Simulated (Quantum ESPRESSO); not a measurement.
# Li₂ZrO₃: crystal structure

Li₂ZrO₃ (space group C2/c, No. 15), a = 5.337 Å, b = 9.013 Å, c = 5.366 Å and β = 111.7°. The picture shows the structure after relaxing cell and atoms with PBEsol in Quantum ESPRESSO.

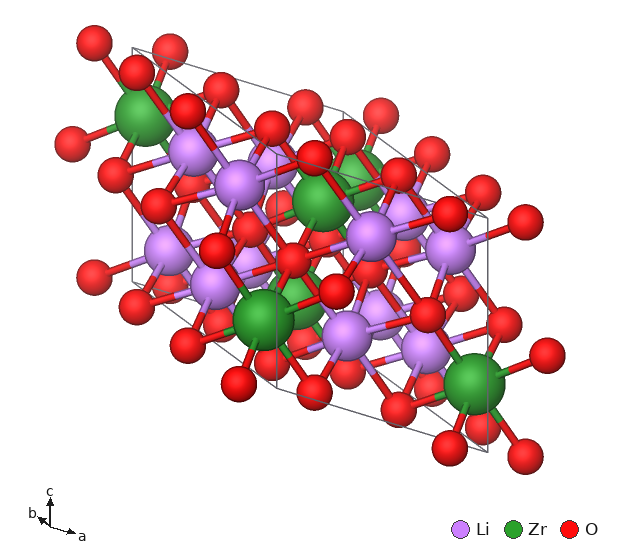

Thin lines mark the conventional cell. Atoms beyond the cell are drawn where they complete the neighbours of those inside.

**How many O atoms surround each Li, and how are they arranged?** Six O, at the corners of an octahedron, 2.05–2.35 Å away.

**How many O atoms surround each Zr, and how are they arranged?** Six O, at the corners of an octahedron, 2.07–2.11 Å away.

**And seen from O: to which atoms is it bound?** To four Li and two Zr.

Measured cost: 8.2 min on 4 MPI ranks of Intel Xeon Platinum 8375C at 2.90GHz (Ice Lake), shared host (Quantum ESPRESSO's pw.x, cell relaxation, PBEsol, Li2ZrO3, 12 atoms, k-mesh 4×4×4, cutoff 612.3 eV).

[This study's Quantum ESPRESSO runs used version 7.5.]
